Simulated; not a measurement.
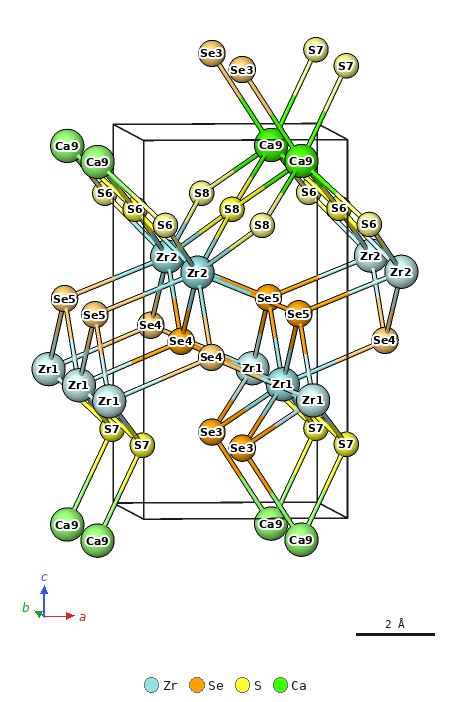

Figure 1. The input geometry (ball-and-stick view of the cell of the calculation, seen slightly off an axis; neighbours outside the cell are drawn fainter; atoms are numbered from 1 in the order of the input).

Run report: CaZr$_{2}$Se$_{3}$S$_{3}$, single-point calculation

CaZr$_{2}$Se$_{3}$S$_{3}$ (9 atoms in the cell), computed with DFT, PBE, dispersion d3bj, plane waves, PAW, no spin polarisation.

The structure derives from a Materials Project entry. Figures and captions count atoms from 1; the log counts them from 0 in places.

## The input
```yaml
crystal:
  lattice:
    - [5.3627060683, 0.0, 0.2305996489]
    - [0.0, 3.6742185114, 0.0]
    - [-0.6183176379, 0.0, 9.7847936655]
  atoms:
    - { symbol: Zr, position: [0.756950121, 0.5, 0.3329337622] }
    - { symbol: Zr, position: [0.2642129511, 0.0, 0.6502248497] }
    - { symbol: Se, position: [0.4839003582, 0.0, 0.1862238526] }
    - { symbol: Se, position: [0.2585592162, 0.5, 0.447693539] }
    - { symbol: Se, position: [0.7610994055, 0.0, 0.5405117274] }
    - { symbol: S, position: [0.0326130695, 0.5, 0.7968900958] }
    - { symbol: S, position: [0.9939258493, 0.0, 0.1949579811] }
    - { symbol: S, position: [0.507979277, 0.5, 0.7957024712] }
    - { symbol: Ca, position: [0.7740930855, 0.0, 0.9437516099] }
kpoints:
  mp_grid: { grid: [6, 8, 4] }
hamiltonian:
  xc: pbe
  dispersion: d3bj
scf:
  occupations: { method: gaussian, width: 0.1 }
  mixing: { algorithm: broyden, beta: 0.1 }
output:
  forces: true
  eigenvalues: true
  stress: true
accuracy: medium
```

Launched with:
```bash
dft run input.yaml --threads 2 --pin off --max-ram 5120MiB --backend cpu --events-out ev --progress --plain --runs-dir out
```

## What the program printed
```
Engine: dft, x86_64-unknown-linux-gnu
Pseudopotentials: kind: paw
Pseudopotential: Zr, paw, valence charge 12, recommended cutoff 420 eV (normal), Zr.paw
Pseudopotential: Se, paw, valence charge 16, recommended cutoff 420 eV (normal), Se.paw
Pseudopotential: S, paw, valence charge 6, recommended cutoff 420 eV (normal), S.paw
Pseudopotential: Ca, paw, valence charge 10, recommended cutoff 420 eV (normal), Ca.paw
Functional definition: PBE
  parameter kappa = 0.804
  parameter beta = 0.06672455060314922
  exchange = pbe_x(kappa = kappa, mu = beta*pi^2/3)
  correlation = pbe_c(beta = beta)
Crystal: 9 atoms, lattice volume = 193.321 Å³
Basis set: ecut = 420 eV, 3759 PW (Γ), exchange–correlation on 72×50×144 points (8 copies of the dense FFT grid, shifted against one another)
Bands: 60, of which v1, the nominal top of the filled ones, is band 50 counted from 1 (49 counted from 0)
Symmetry: 2 space group operations
Space group: Pm (ITA 6), of the structure as read, at distance tolerance 5.8e-5 Å
k-points: 70 of 192 (time reversal used)
Non-local potential: Zr, projectors of the file, l = 0: 3, l = 1: 2, l = 2: 2, l = 3: 2
Non-local potential: Se, projectors of the file, l = 0: 2, l = 1: 2, l = 2: 3, l = 3: 1
Non-local potential: S, projectors of the file, l = 0: 2, l = 1: 2, l = 2: 2
Non-local potential: Ca, projectors of the file, l = 0: 3, l = 1: 2, l = 2: 2
PAW form: soft (Blöchl's): semilocal exchange-correlation on the pseudo side does not see the compensation charge
PAW one-centre angular grid: Zr, 590 points (default); XC on 64 Gauss nodes
PAW one-centre angular grid: Se, 590 points (default); XC on 64 Gauss nodes
PAW one-centre angular grid: S, 110 points (default); XC on 64 Gauss nodes
PAW one-centre angular grid: Ca, 110 points (default); XC on 64 Gauss nodes
Initial density: superposition of atomic densities (neutral atoms: chi_scale 0, normalization atom), corrected by the library's trained network
Initial wavefunctions: pseudopotential atomic-orbital guess
Functional: x = pbe(κ = 0.804, μ = 0.2195149727645171), c = pbe(β = 0.06672455060314922)
SCF iter   1: F=—  HF=-29313.355349 eV  |F-HF|=—  |Δ(HF+E_count)|=         —  Δρ=4.77e-3  dr2=1.33e-1  ethr=1.77e-3  ⟨swp⟩=7.2  Hψ=17080  notcnv=0  defer=8
preconditioner: auto → LDOS  [metal: Δε(μ)=0.055 eV  Ē_g=8.038 eV  σ=0.100 eV  W_gap=0.30  n_scr=52 (ndim 8)  ℏωp=18.1 eV  f_vac=0.048  D(μ)=2.24/eV (n_scr^D=10)  β=0.1 kept]
SCF iter   2: F=—  HF=-29313.352526 eV  |F-HF|=—  |Δ(HF+E_count)|=   2.82e-3  Δρ=4.32e-3  dr2=1.10e-1  ethr=1.33e-4  ⟨swp⟩=1.0  Hψ=4830  notcnv=0  defer=8  κ⁻¹=1.0e0(r=1)
SCF iter   3: F=—  HF=-29313.346173 eV  |F-HF|=—  |Δ(HF+E_count)|=   6.35e-3  Δρ=1.50e-3  dr2=9.35e-3  ethr=1.10e-4  ⟨swp⟩=2.0  Hψ=4932  notcnv=0  defer=8  κ⁻¹=2.7e-3(r=2)
SCF iter   4: F=—  HF=-29313.345781 eV  |F-HF|=—  |Δ(HF+E_count)|=   3.92e-4  Δρ=1.27e-3  dr2=6.43e-3  ethr=9.35e-6  ⟨swp⟩=1.0  Hψ=3949  notcnv=0  defer=8  κ⁻¹=2.4e-3(r=3)
SCF iter   5: F=—  HF=-29313.344739 eV  |F-HF|=—  |Δ(HF+E_count)|=   1.04e-3  Δρ=5.82e-4  dr2=7.14e-4  ethr=6.43e-6  ⟨swp⟩=2.0  Hψ=5195  notcnv=0  defer=8  κ⁻¹=2.9e-5(r=4)
SCF iter   6: F=—  HF=-29313.344628 eV  |F-HF|=—  |Δ(HF+E_count)|=   1.10e-4  Δρ=3.19e-4  dr2=1.90e-4  ethr=7.14e-7  ⟨swp⟩=2.0  Hψ=4540  notcnv=0  defer=12  κ⁻¹=1.1e-5(r=5)
SCF iter   7: F=—  HF=-29313.344598 eV  |F-HF|=—  |Δ(HF+E_count)|=   2.99e-5  Δρ=1.59e-4  dr2=3.36e-5  ethr=1.90e-7  ⟨swp⟩=2.0  Hψ=5221  notcnv=0  defer=12  κ⁻¹=5.7e-6(r=6)
SCF iter   8: F=—  HF=-29313.344604 eV  |F-HF|=—  |Δ(HF+E_count)|=   6.17e-6  Δρ=6.40e-5  dr2=7.32e-6  ethr=3.36e-8  ⟨swp⟩=2.0  Hψ=5759  notcnv=0  defer=165  κ⁻¹=3.6e-7(r=7)
SCF iter   9: F=—  HF=-29313.344606 eV  |F-HF|=—  |Δ(HF+E_count)|=   1.46e-6  Δρ=5.12e-5  dr2=5.20e-6  ethr=7.32e-9  ⟨swp⟩=1.4  Hψ=3974  notcnv=0  defer=165  κ⁻¹=3.5e-7(r=8)
SCF iter  10: F=—  HF=-29313.344606 eV  |F-HF|=—  |Δ(HF+E_count)|=   5.35e-7  Δρ=2.24e-5  dr2=1.18e-6  ethr=5.20e-9  ⟨swp⟩=2.0  Hψ=5646  notcnv=0  defer=165  κ⁻¹=6.0e-9(r=8)
SCF iter  11: F=—  HF=-29313.344606 eV  |F-HF|=—  |Δ(HF+E_count)|=   1.23e-7  Δρ=1.82e-5  dr2=7.03e-7  ethr=1.18e-9  ⟨swp⟩=1.4  Hψ=4024  notcnv=0  defer=165  κ⁻¹=6.4e-8(r=8)
SCF iter  12: F=—  HF=-29313.344606 eV  |F-HF|=—  |Δ(HF+E_count)|=   1.19e-7  Δρ=1.12e-5  dr2=2.12e-7  ethr=7.03e-10  ⟨swp⟩=2.0  Hψ=5091  notcnv=0  defer=165  κ⁻¹=6.8e-8(r=8)
SCF iter  13: F=—  HF=-29313.344606 eV  |F-HF|=—  |Δ(HF+E_count)|=   2.80e-8  Δρ=8.51e-6  dr2=1.20e-7  ethr=1.00e-10  ⟨swp⟩=9.7  Hψ=14929  notcnv=0  κ⁻¹=2.1e-6(r=8)
SCF iter  14: F=-29313.344606 eV  HF=-29313.344606 eV  |F-HF|=6.00e-9  |Δ(HF+E_count)|=   2.72e-8  Δρ=3.89e-6  dr2=1.96e-8  ethr=1.00e-10  ⟨swp⟩=4.0  Hψ=12702  notcnv=0
SCF 1 converged in 14 iterations: F = -29313.344606 eV  dr2 = 1.96e-8
  greatest PAW one-centre occupation: 1.000 electrons in one spin orbital (limit 2), on the Se atom at site 2 (counted from 0), in its partial waves of l = 2
```

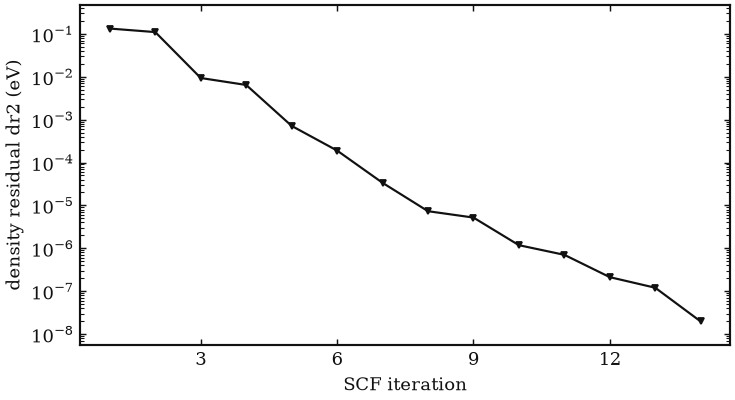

Figure 2. Convergence of the self-consistent field: density residual dr2 against the SCF iteration. The residual falls at every step.

```
SCF converged after 14 iterations
Stability not checked: this state was not tested for a lower state beside it, because the mixer in use, unlike msr1, does not test its closes by its own steps (another_mixer; see scf.mixing.algorithm and scf.lower_state_search)
Free energy (F): -29313.344606 eV
Harris-Foulkes:  -29313.344606 eV  (|F-HF|=6.00e-9)
Internal energy: -29313.329869 eV  (E = F + TS)
E sigma→0 (E₀):  -29313.337237 eV
Entropy (-TS):   -0.014738 eV (-1.638 meV/atom)
Fermi energy:    10.076784 eV
--- Per-component energies (eV) ---
  E_band       = -1431.078354
  E_kinetic    = 1627.855539
  E_local      = -11732.497275  (includes V_loc(G=0)·N_el)
  E_nonlocal   = -1481.295674
  E_hartree    = 5427.159413
  E_xc         = -1071.002748
  E_vxc        = -1118.654459  (∫ρ·V_xc dr)
  E_paw        = -14299.568827  (= ΣΔE_a)
  E_vpaw       = 419.194430  (= ΣTr[D̂ρ^β])
  E_aug_tail   = -0.001720  (compensation charges beyond the density's cutoff)
  E_ewald      = -7780.362017
  E_disp       = -3.616560  (pairwise vdW)
  E_smearing   = -0.014738  (= −TS)
  E_closure    = -0.000000  (closes the sum)
  Σ components = -29313.344606   (vs F -29313.344606, Δ=0.00e0)
--- Forces (eV/Å), atoms counted from 1 ---
  atom   1  Zr     0.00541982    -0.00000000    -0.00197990
  atom   2  Zr    -0.00191011     0.00000000     0.00175244
  atom   3  Se    -0.00122953    -0.00000000    -0.00407238
  atom   4  Se     0.00145484    -0.00000000    -0.00013918
  atom   5  Se    -0.00006138     0.00000000     0.00463345
  atom   6  S      0.00232784     0.00000000    -0.00500005
  atom   7  S     -0.00510020     0.00000000     0.00224133
  atom   8  S     -0.00064201    -0.00000000    -0.00275676
  atom   9  Ca    -0.00022775    -0.00000000     0.00537480
  max |Σ_I F_I| component: 5.37e-5 eV/Å
--- Stress (GPa, compression-positive) ---
       -0.014840       0.000000       0.009373
        0.000000       0.008840      -0.000000
        0.009373      -0.000000       0.010624
  P = ⅓ Tr σ = 0.0015 GPa (0.015 kbar)
--- Band table (eV; the first three rows and the last of 70) ---
  k-point 0: bands = ["-39.8336", "-39.4840", "-37.6116", "-37.5795", "-37.5734", "-37.4602", "-37.4591", "-37.3448", "-37.3428", "-37.3369", "-37.3339", "-37.3295", "-37.2773", "-37.2702", "-37.2617", "-37.2455", "-37.2405", "-30.8450", "-17.8810", "-17.8391", "-17.8149", "-17.5510", "-17.4817", "-17.4628", "-11.9433", "-11.9163", "-11.9040", "-4.6824", "-4.1569", "-3.1758", "-2.1796", "-1.9040", "-1.4525", "3.3338", "3.8687", "4.6541", "4.9186", "5.3065", "6.1118", "6.9326", "7.1191", "7.4753", "7.6212", "7.6491", "8.0226", "8.5765", "8.6294", "9.4682", "9.6876", "9.7331", "10.6843", "11.7101", "11.8803", "12.0493", "12.1601", "12.4291", "12.5020", "12.7196", "12.9298", "13.2336"]
  k-point 1: bands = ["-39.8336", "-39.4840", "-37.6116", "-37.5795", "-37.5734", "-37.4602", "-37.4591", "-37.3448", "-37.3428", "-37.3369", "-37.3339", "-37.3295", "-37.2773", "-37.2702", "-37.2617", "-37.2455", "-37.2405", "-30.8450", "-17.8810", "-17.8391", "-17.8149", "-17.5510", "-17.4817", "-17.4628", "-11.9434", "-11.9163", "-11.9040", "-4.6465", "-4.2207", "-3.1428", "-2.1797", "-1.9040", "-1.4527", "3.2912", "3.8787", "4.5081", "4.9196", "5.6295", "6.1133", "6.9341", "7.0840", "7.4764", "7.5985", "7.6120", "8.0727", "8.3934", "8.5730", "9.4667", "9.7020", "9.7508", "10.6998", "11.7045", "11.9142", "12.0984", "12.1392", "12.4136", "12.5816", "12.7525", "12.8122", "13.1768"]
  k-point 2: bands = ["-39.8336", "-39.4840", "-37.6116", "-37.5795", "-37.5734", "-37.4602", "-37.4591", "-37.3448", "-37.3428", "-37.3369", "-37.3339", "-37.3295", "-37.2773", "-37.2702", "-37.2617", "-37.2455", "-37.2405", "-30.8450", "-17.8810", "-17.8391", "-17.8149", "-17.5509", "-17.4817", "-17.4628", "-11.9434", "-11.9163", "-11.9040", "-4.5984", "-4.2944", "-3.1119", "-2.1798", "-1.9040", "-1.4529", "3.2534", "3.8709", "4.4410", "4.9209", "5.9164", "6.1149", "6.9356", "7.0495", "7.4774", "7.5596", "7.6028", "8.0350", "8.2095", "8.5695", "9.4657", "9.7396", "9.7688", "10.6797", "11.6993", "11.9508", "12.1059", "12.2185", "12.3954", "12.5359", "12.7042", "12.8569", "13.1203"]
  k-point 69: bands = ["-39.8244", "-39.4753", "-37.6113", "-37.5792", "-37.5737", "-37.4600", "-37.4584", "-37.3452", "-37.3427", "-37.3365", "-37.3338", "-37.3286", "-37.2776", "-37.2701", "-37.2620", "-37.2450", "-37.2397", "-30.8324", "-18.0020", "-17.8429", "-17.8216", "-17.6476", "-17.5154", "-17.4620", "-12.1024", "-11.9031", "-11.8859", "-3.5185", "-2.8000", "-2.7896", "-2.7629", "-2.5038", "-2.4190", "4.3234", "4.5446", "5.0569", "5.4156", "5.5026", "5.8979", "5.9872", "6.8448", "6.8522", "6.8985", "7.1434", "7.4567", "7.7484", "7.8062", "7.8758", "8.1907", "8.5826", "8.6440", "11.8822", "12.1016", "12.1791", "12.2266", "12.5328", "12.7572", "13.1559", "13.3099", "13.6342"]
```

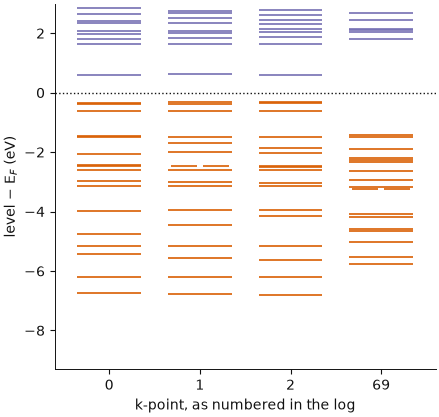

Figure 3. Kohn–Sham levels near the Fermi level (dotted) at the few k-points that the log prints; levels within 0.02 eV of each other stand side by side. The system is metallic on the full mesh.

## Summary

- outcome: converged
- space group (tolerance 0.01 Å): Pm (6)
- electrons treated: 100
- free energy: −29313.3446 eV
- Fermi energy: 10.077 eV
- gap on the k-point mesh: none (metallic)
- pressure: 0.00 GPa
- largest force (length of the vector): 0.006 eV/Å
- hardware: 2 threads of Intel Xeon (Granite Rapids), 16 GiB of memory available, shared host
- wall time: 26 s (CPU time 52 s)
- peak memory: 0.87 GiB

Settings chosen away from the usual ones: accuracy set to medium; scf.mixing.algorithm set to broyden; scf.mixing.beta set to 0.1; basis.ecutwfc removed.
